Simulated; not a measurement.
## MgF2 (P4_2/mnm):Sc_Mg, thermodynamic levels from a 72-atom cell

Charge states of Sc_Mg in MgF2 (P4_2/mnm), set against the band edges. Model: a cell of 72 host atoms with 1 Mg taken out and 1 Sc put in.

Calculated with an electronic-structure code; place-levels on PBEsol runs: charge-transition levels and formation energies with image-charge correction and potential alignment at the atomic sites; PAW set soft_1.

**1. Set-up**

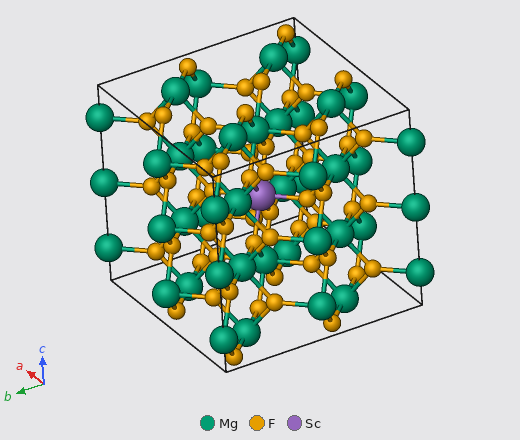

The cell as given, from a free direction (magnesium teal, fluorine orange, scandium purple). Some periodic images of atoms are drawn too.

The cell holds 72 atoms: 23 Mg, 48 F and 1 Sc. Cell: a = 9.279 Å, b = 9.279 Å, c = 9.191 Å, α = 90.0°, β = 90.0°, γ = 90.0°. It derives from MgF2 (space group P4_2/mnm). Nearest the centre at fractional (0.500, 0.500, 0.667): Sc68 at 0.00 Å, F15 at 1.99 Å, F71 at 1.99 Å, F28 at 2.00 Å, F54 at 2.00 Å, F34 at 2.00 Å, F48 at 2.00 Å, Mg62 at 3.06 Å.

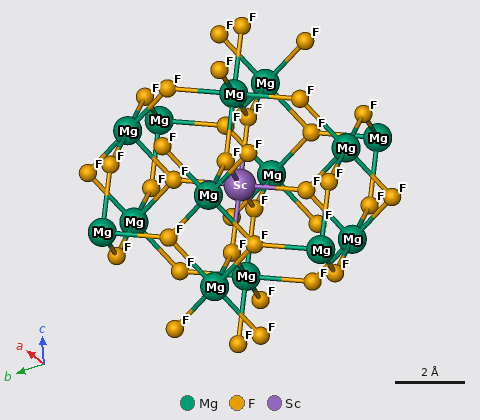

The atoms within 5 Å of the centre.

The host's dielectric constants go in as inputs: (2.03, 2.03, 2.06) for the electrons alone, (5.73, 5.73, 4.84) with the ions, from a response run on this crystal (DFPT, PBEsol) at that run's own cell.

The cell's shortest repeat is 9.2 Å.

**2. The runs of each charge state**

Levels follow from differences of total energies between charge states, each relaxed by itself.

Each atom starts 0.05 Å or so off its site in a random direction: a symmetric start keeps its symmetry, and would miss off-centre moves and Jahn–Teller distortions. Forces are taken at one point at (¼, ¼, ¼). The cell holds 1 electron more than the neutral one, with a uniform background that keeps it neutral on the whole.

The sampling was tested on the host first: at the k-points planned (1x1x1 shifted 0.25 0.25 0.25) its energy lies 0.000 eV an atom from the dense-mesh value, under the bound of 0.02 eV set for this test; that bounds the host's error, not the defect's.

One of the inputs; charge, spin and start change from state to state.

Contents of qm1.relax/input.yaml:

```yaml
crystal:
  lattice:
    - [9.27873723, 0.0, 0.0]
    - [0.0, 9.27873723, 0.0]
    - [0.0, 0.0, 9.19092355]
  atoms:
    - { symbol: Mg, position: [0.25, 0.25, 0.16666667] }
    - { symbol: Mg, position: [0.0, 0.0, 0.0] }
[... 4 atom lines left out ...]
    - { symbol: Mg, position: [0.25, 0.25, 0.5] }
[... 5 atom lines left out ...]
    - { symbol: Mg, position: [0.25, 0.25, 0.83333333] }
[... 1 atom line left out ...]
    - { symbol: F, position: [0.34826869, 0.34826869, 0.66666667] }
[... 9 atom lines left out ...]
    - { symbol: Mg, position: [0.25, 0.75, 0.5] }
[... 2 atom lines left out ...]
    - { symbol: F, position: [0.40173131, 0.59826869, 0.5] }
[... 4 atom lines left out ...]
    - { symbol: F, position: [0.34826869, 0.84826869, 0.66666667] }
    - { symbol: F, position: [0.40173131, 0.59826869, 0.83333333] }
    - { symbol: F, position: [0.15173131, 0.65173131, 0.66666667] }
[... 7 atom lines left out ...]
    - { symbol: Mg, position: [0.75, 0.25, 0.5] }
[... 4 atom lines left out ...]
    - { symbol: F, position: [0.59826869, 0.40173131, 0.5] }
    - { symbol: Mg, position: [0.75, 0.25, 0.83333333] }
[... 1 atom line left out ...]
    - { symbol: F, position: [0.84826869, 0.34826869, 0.66666667] }
[... 1 atom line left out ...]
    - { symbol: F, position: [0.65173131, 0.15173131, 0.66666667] }
    - { symbol: F, position: [0.59826869, 0.40173131, 0.83333333] }
[... 1 atom line left out ...]
    - { symbol: Mg, position: [0.5, 0.5, 0.0] }
[... 4 atom lines left out ...]
    - { symbol: Mg, position: [0.75, 0.75, 0.5] }
    - { symbol: Mg, position: [0.5, 0.5, 0.33333333] }
[... 4 atom lines left out ...]
    - { symbol: Mg, position: [0.75, 0.75, 0.83333333] }
    - { symbol: Sc, position: [0.5, 0.5, 0.66666667] }
[... 2 atom lines left out ...]
    - { symbol: F, position: [0.65173131, 0.65173131, 0.66666667] }
    - { symbol: F, position: [0.59826869, 0.90173131, 0.83333333] }
  host:
    repeats: [2, 2, 3]
    atoms:
      - { symbol: Mg, position: [0.5, 0.5, 0.5] }
      - { symbol: Mg, position: [0.0, 0.0, 0.0] }
      - { symbol: F, position: [0.69653738, 0.69653738, 0.0] }
      - { symbol: F, position: [0.80346262, 0.19653738, 0.5] }
      - { symbol: F, position: [0.30346262, 0.30346262, 0.0] }
      - { symbol: F, position: [0.19653738, 0.80346262, 0.5] }
total_charge: -1
basis:
  ecutwfc: 420
  xc_grid: 2
hamiltonian:
  xc: pbesol
  pseudopotentials: { kind: paw, paw: { folder: soft_1 }, xc_functional: pbe }
kpoints:
  mp_grid: { grid: [1, 1, 1], shift: [0.25, 0.25, 0.25] }
scf:
  occupations: { method: fixed }
  max_iter: 100
output:
  forces: true
  charged_corrections:
    epsilon: [2.03, 2.03, 2.06]
    static_epsilon: [5.73, 5.73, 4.84]
    defect_position: [0.5, 0.5, 0.666667]
relax:
  f_tol: 0.02
  max_steps: 80
  random_displacement: { amplitude: 0.05, seed: 2061 }
checkpoint:
  write: "../qm1.relax.run"
  compress: false
  write_wavefunctions: true
  write_every: 100000
```

Run with:

```sh
dft run input.yaml --threads 4 --pin off --max-ram 15073MiB --backend cpu --events-out ev --progress --plain --runs-dir out
```

The relaxed structure is kept and the sampling changed to a 2×2×2 shifted mesh.

The run of this state that the levels use, under PBEsol:

Contents of qm1.point/input.yaml:

```yaml
crystal:
  checkpoint: "../qm1.relax.run"
  host: checkpoint
total_charge: -1
basis:
  ecutwfc: 420
  xc_grid: 2
hamiltonian:
  xc: pbesol
  pseudopotentials: { kind: paw, paw: { folder: soft_1 }, xc_functional: pbe }
kpoints:
  mp_grid: { grid: [2, 2, 2], shift: [0.5, 0.5, 0.5] }
scf:
  occupations: { method: fermi_dirac, width: 0.01 }
  max_iter: 100
output:
  forces: true
  eigenvalues: true
  charged_corrections:
    epsilon: [2.03, 2.03, 2.06]
    static_epsilon: [5.73, 5.73, 4.84]
    defect_position: [0.5, 0.5, 0.666667]
  eigenstates: { localisation: true }
  populations: true
  band_densities: [{ bands: [v1, v1] }, { bands: [c1, c1] }]
  write_density: true
  write_potential: true
  volumetric_format: npy
checkpoint:
  read: "../qm1.relax.run"
  write: "../qm1.point.run"
  compress: false
  write_wavefunctions: false
  write_every: 100000
```

Relaxations under PBEsol at one point at (¼, ¼, ¼); times on 4 threads of Arm Neoverse V1, shared host:

```csv
charge,moment (μB),occupations,outcome,steps,largest displacement against the far atoms (Å),time
−1,0,fixed,converged,5,0.15,96 s
−1,2,fixed,converged,5,0.17,2.5 min
0,1,fixed,converged,4,0.15,2.3 min
+1,0,fixed,converged,5,0.07,65 s
```

Single points under PBEsol at a 2×2×2 shifted mesh; times on 4 threads of Arm Neoverse V1, shared host:

```csv
charge,moment (μB),occupations,outcome,time
−1,0,fermi-dirac,converged,99 s
−1,2,fermi-dirac,converged,3.2 min
0,1,fermi-dirac,converged,3.1 min
+1,0,fermi-dirac,converged,71 s
```

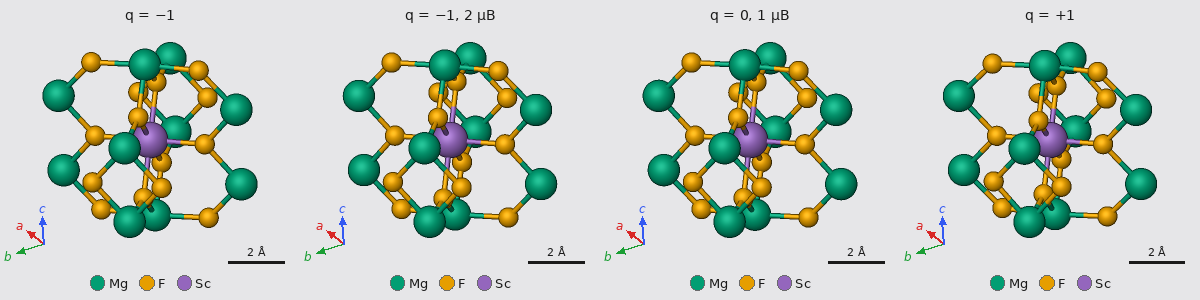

The structures near the centre after relaxation with PBEsol, by charge.

Distances (Å) from Sc68 to the nearest atoms after relaxation with PBEsol:

```csv
charge,moment (μB),1.,2.,3.,4.,5.,6.
−1,0,F 2.05,F 2.05,F 2.12,F 2.12,F 2.12,F 2.12
−1,2,F 2.06,F 2.06,F 2.15,F 2.15,F 2.15,F 2.15
0,1,F 2.06,F 2.06,F 2.13,F 2.13,F 2.13,F 2.13
+1,0,F 2.00,F 2.00,F 2.01,F 2.01,F 2.01,F 2.01
```

**3. Levels against the band edges, PBEsol**

A charged cell interacts with its images and the background, and its potential has another zero than the host's. place-levels removes the first by a point-charge model, screened by the static dielectric constant since the ions have relaxed around the charge, and the second by comparing potentials at atoms far from the defect.

The host is a run of the defect-free crystal in the same cutoffs, grids and k-points, so that basis and sampling errors cancel in part in the differences. Its band edges come from a run of the primitive cell that searches the zone for them. The host is run in a cell of 18 atoms on a matching mesh. Chemical potentials are energies per atom of Mg (hcp) and Sc (hcp), run with the same functional and cutoff.

Contents of levels.point.yaml:

```yaml
host:
  run: host.point.run
  levels_from: { run: edges.point.run }
states: [qm1.point.run, qm1_M2.point.run, q0_M1.point.run, qp1.point.run]
geometry_from:
  qm1.point.run: qm1.relax.run
  qm1_M2.point.run: qm1_M2.relax.run
  q0_M1.point.run: q0_M1.relax.run
  qp1.point.run: qp1.relax.run
  host.point.run: host.relax.run
chemical_potentials:
  Mg:
    energy: -1912.054729
    dataset: "<sha256 of the dataset>"
  Sc:
    energy: -2111.370851
    dataset: <sha256 of the dataset>
epsilon: [2.03, 2.03, 2.06]
static_epsilon: [5.73, 5.73, 4.84]
vertical:
  - { from: qm1.point.run, to: qm1.point_neutral.run }
  - { from: qm1_M2.point.run, to: qm1_M2.point_neutral.run }
  - { from: qp1.point.run, to: qp1.point_neutral.run }
```

Run with:

```sh
dft place-levels levels.point.yaml -- --threads 4 --pin off --max-ram 15073MiB
```

Numbers of over 12 decimals in the logs are rounded to 6 here.

The log of the run:

```text
[... repeated set-up lines and file paths are left out, and long positions are rounded to six places ...]
(+1/0) 6.261 eV above the valence edge, 0.626 eV under the conduction edge
(0/-1) 6.887 eV above the valence edge (+7.822 eV without the band-filling correction), 0.000 eV under the conduction edge
formation energy of charge +1: -4.985 eV with the Fermi level at the valence edge
formation energy of charge 0: +1.276 eV with the Fermi level at the valence edge
formation energy of charge -1: +8.163 eV with the Fermi level at the valence edge
vertical -1 to 0: no energy, since no alignment is typed
  the change from vertical[0].from (qm1.point.run) to vertical[0].to (qm1.point_neutral.run): by its potential at epsilon [2.03, 2.03, 2.06] it stands at 0.002 0.998 0.666, with an rms radius of about 6.7 Å (4.1 4.1 3.3 Å across the planes of the cell's [...]
vertical -1 to 0: no energy, since no alignment is typed
  the change from vertical[1].from (qm1_M2.point.run) to vertical[1].to (qm1_M2.point_neutral.run): by its potential at epsilon [2.03, 2.03, 2.06] it stands at 0.498 0.500 0.667, with an rms radius of about 6.0 Å (3.6 3.6 3.3 Å across the planes of the cell's [...]
vertical +1 to 0: no energy, since no alignment is typed
  the change from vertical[2].from (qp1.point.run) to vertical[2].to (qp1.point_neutral.run): by its spins about the atoms it stands at 0.501 0.501 0.666, with an rms radius of about 3.3 Å (1.9 1.9 2.0 Å across the planes of the cell's vectors); [...]
  edges by pbesol of host.levels_from (edges.point.run), its mesh sampled to repeats of 27.57 Å (the valence edge +0.099 eV and the conduction edge -0.585 eV from those of the host's own run), gap 6.887 eV; the host is sampled to repeats of 26.12 Å
  the defect's cells are sampled to repeats of 26.12 Å, like sampling
  charge +1: -84637.2780 eV with its correction of +0.533 eV, at epsilon [5.73, 5.73, 4.84], aligned at sites: +0.1264 eV, mean over 37 atomic sites at or beyond 4.60 Å from the defect at [0.5000, 0.5000, 0.6667], with +0.000000 for the charge's moments and [...]
  charge 0: +0.000 eV for its dipole among its images, +0.000 omitted
  charge -1: -84618.7847 eV with its correction of +0.141 eV, at epsilon [5.73, 5.73, 4.84], aligned at sites: +0.2664 eV, mean over 37 atomic sites at or beyond 4.60 Å from the defect at [0.5000, 0.5000, 0.6667], with -0.014429 for the charge's moments and [...]
  charge -1: states[0] (qm1.point.run) stands 0.023 eV higher, with a moment of 0.00 μB against 2.00
  of states[3] (qp1.point.run): it parts from the run at its places by a charge that spreads by about 2 Å along one vector (1.6 Å or more is wide), by the spins about the atoms, where the cell does not tell a trapped carrier from a band state. [...]
  of states[1] (qm1_M2.point.run): it parts from the run at its places by a charge that spreads by about 3.6 Å along one vector (1.6 Å or more is wide), by its potential at epsilon [2.03, 2.03, 2.06], taken for that of held ions (one typed too small widens [...]
  of states[0] (qm1.point.run): it parts from the run at its places by a charge that spreads by about 4.1 Å along one vector (1.6 Å or more is wide), by its potential at epsilon [2.03, 2.03, 2.06], taken for that of held ions (one typed too small widens it), [...]
  of vertical[0].from (qm1.point.run): it parts from the run at its places by a charge that spreads by about 4.1 Å along one vector (1.6 Å or more is wide), by its potential at epsilon [2.03, 2.03, 2.06], taken for that of held ions (one typed too small [...]
  of vertical[1].from (qm1_M2.point.run): its moments are held at its close (magnetization.spin_locking), by a field of 0.063 eV a Bohr magneton, and its energy and levels are of the state that this holds: a run that lets them go can end lower; [...]
  of vertical[2].from (qp1.point.run): its displacements don't fall off away from the defect: farther atoms stand 0.015 Å off the host's places. [...]
  of vertical[2].to (qp1.point_neutral.run): its displacements don't fall off away from the defect: farther atoms stand 0.015 Å off the host's places. [...]
```

It took 0.53 s on 4 threads of Arm Neoverse V1, shared host.

Levels between the charges placed, in eV above the valence top:

```csv
,gap (eV),(+1/0),(0/−1)
PBEsol,6.89,6.26,6.89
```

Corrections by state:

```csv
charge,moment (μB),image terms and alignment (eV),band filling (eV),ε used,"over the lowest of its charge, as the program ranks them, band filling apart (eV)"
+1,0.0,0.533,-,"principal values (4.84, 5.73, 5.73)",0.000
0,1.0,0.000,-,-,0.000
−1,2.0,0.141,-0.935,"principal values (4.84, 5.73, 5.73)",0.000
−1,0.0,0.117,-,"principal values (4.84, 5.73, 5.73)",0.023
```

The charged structures listed were also run neutral, and place-levels reads from each pair, by the potential or the spins, how wide the charge is by which they differ; that can be the carrier of either run.

```csv
charge,rms radius (Å),spread where it is widest against the cell (Å),wide from (Å),reading
+1,3.3,1.97,1.59,wide
−1,6.0,3.57,1.61,wide
```

The neutral runs of these pairs need not share the spin of the lowest neutral state, and very wide values only mean spread over the cell.

From the program's caveats on the states, each cut to its opening words:

- charge +1: it parts from the run at its places by a charge that spreads by about 2 Å along one vector (1.6 Å or more is wide), by the spins about the atoms, where the [...]
- charge +1: its alignment with the host at atomic sites is doubtful: the mean over the far sites moves by +0.0567 eV from their farther parts to their nearer, more than [...]
- charge +1: its displacements don't fall off away from the defect: farther atoms stand 0.015 Å off the host's places
- charge −1 (2 μB): it parts from the run at its places by a charge that spreads by about 3.6 Å along one vector (1.6 Å or more is wide), by its potential at epsilon [2.03, 2.03, [...]
- charge −1 (2 μB): a band-filling correction moves a carrier to the host's band edge, which changes its energy by -0.935 eV
- charge −1 (2 μB): its moments are held at its close (magnetization.spin_locking), by a field of 0.063 eV a Bohr magneton, and its energy and levels are of the state that this [...]
- charge −1: it parts from the run at its places by a charge that spreads by about 4.1 Å along one vector (1.6 Å or more is wide), by its potential at epsilon [2.03, 2.03, [...]

Chemical potentials of the elements' reference phases, run alike. Formation energy by charge state (elemental references; gap 6.89 eV):

```csv
charge,at valence top (eV),at conduction bottom (eV),correction included (eV)
+1,-4.98,1.90,0.53
0,1.28,1.28,0.00
−1,8.16,1.28,-0.79
```

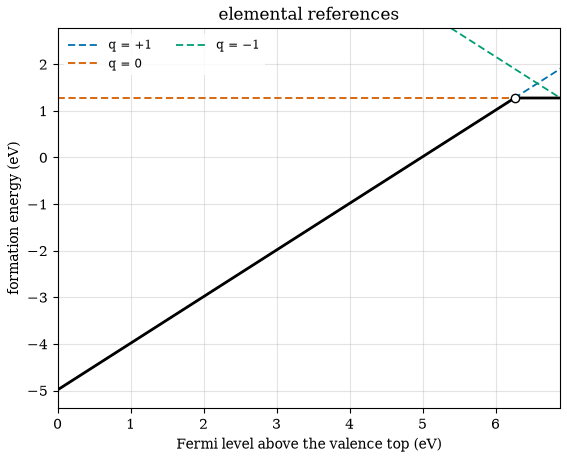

Formation energy against Fermi level; the thick line follows the lowest charge state and circles mark the transition levels.

**4. The same at the relaxations' own k-points**

The relaxations' own energies give the levels at their sampling, for comparison.

Contents of levels.relax_mesh.yaml:

```yaml
host:
  run: host.relax.run
  levels_from: { run: edges.relax.run }
states: [qm1.relax.run, qm1_M2.relax.run, q0_M1.relax.run, qp1.relax.run]
chemical_potentials:
  Mg:
    energy: -1912.054729
    dataset: "<sha256 of the dataset>"
  Sc:
    energy: -2111.370851
    dataset: <sha256 of the dataset>
```

Run with:

```sh
dft place-levels levels.relax_mesh.yaml -- --threads 4 --pin off --max-ram 15073MiB
```

The log of the run:

```text
(+1/0) 6.256 eV above the valence edge, 0.631 eV under the conduction edge
[...]
formation energy of charge +1: -4.985 eV with the Fermi level at the valence edge
formation energy of charge 0: +1.271 eV with the Fermi level at the valence edge
formation energy of charge -1: +8.158 eV with the Fermi level at the valence edge
  edges by pbesol of host.levels_from (edges.relax.run), its mesh sampled to repeats of 27.57 Å (the valence edge +0.099 eV and the conduction edge -0.585 eV from those of the host's own run), gap 6.887 eV; the host is sampled to repeats of 13.06 Å
[... the lines on each state left out ...]
```

The job ended after 0.18 s (4 threads).

Levels between neighbouring charges, in eV above the valence top:

```csv
,gap (eV),(+1/0),(0/−1)
"one point at (¼, ¼, ¼)",6.89,6.26,6.89
a 2×2×2 shifted mesh,6.89,6.26,6.89
```

Going from one point at (¼, ¼, ¼) to a 2×2×2 shifted mesh moves the levels that carry no band-filling term by up to 0.00 eV and formation energies against the elements by up to 0.01 eV; band-filling terms, which differ between samplings, are in these energies.

**5. Results**

```
gap of the host                                                             : 6.89 eV (PBEsol)
level (plus 1/0)                                                            : 6.26 eV above the valence top
level (0/minus 1)                                                           : 6.89 eV above the valence top, at the conduction bottom (7.82 eV above the valence top without the band-filling term)
lowest of the charges placed, just above the valence top (0.02 eV)          : +1
lowest of the charges placed, just below the conduction bottom (0.02 eV)    : 0
lowest formation energy at mid-gap of the charges run, elemental references : -1.54 eV
```

Of the charges placed (−1, 0 and +1), the lowest changes at 6.26 eV (+1/0) above the valence top, in a gap of 6.89 eV. Charges above +1 were not placed, so these runs say nothing of levels that involve them. States placed: +1 at 0 μB; 0 at 1 μB; −1 at 2 μB and 0 μB. Other spin states or structures, where not listed, weren't placed. The program finds carriers beyond a band edge of the host and adds a band-filling term at charge −1 (-0.94 eV); steps to such a charge show no bound level, and a defect level inside a band would be read the same way. Sc is taken at its element; compounds, which aren't counted here, bound the chemical potentials and would shift these formation energies. Going from one point at (¼, ¼, ¼) to a 2×2×2 shifted mesh moves the levels that carry no band-filling term by up to 0.00 eV and formation energies against the elements by up to 0.01 eV; band-filling terms, which differ between samplings, are in these energies. The program doubts the alignment of potentials for at least one state, a sign that the cell is small. Limits: PBEsol makes the gap too small and tends to spread out bound carriers; where a gas molecule sets a chemical potential or the host's formation energy, its binding is uncorrected.

[Logs are printed without paths, hosts, clocks, repeated set-up lines and the standing remarks that a program may print on its own settings, such as how far it seeks lower states.]

[Hosts, paths, dates, database ids (printed as entryN), source tags and the programs' standing remarks are cut or masked in the printed files.]

[Where a table of states has a column of steps, it counts the stored structures, which are thinned; the runs took as many ionic steps or more.]

[A defect's name tells the site on which it was built; relaxed atoms can leave that site.]

[For some hosts the program warned that the k-mesh of the response run may be too coarse for force constants and the static dielectric constant; such warnings are not shown here.]
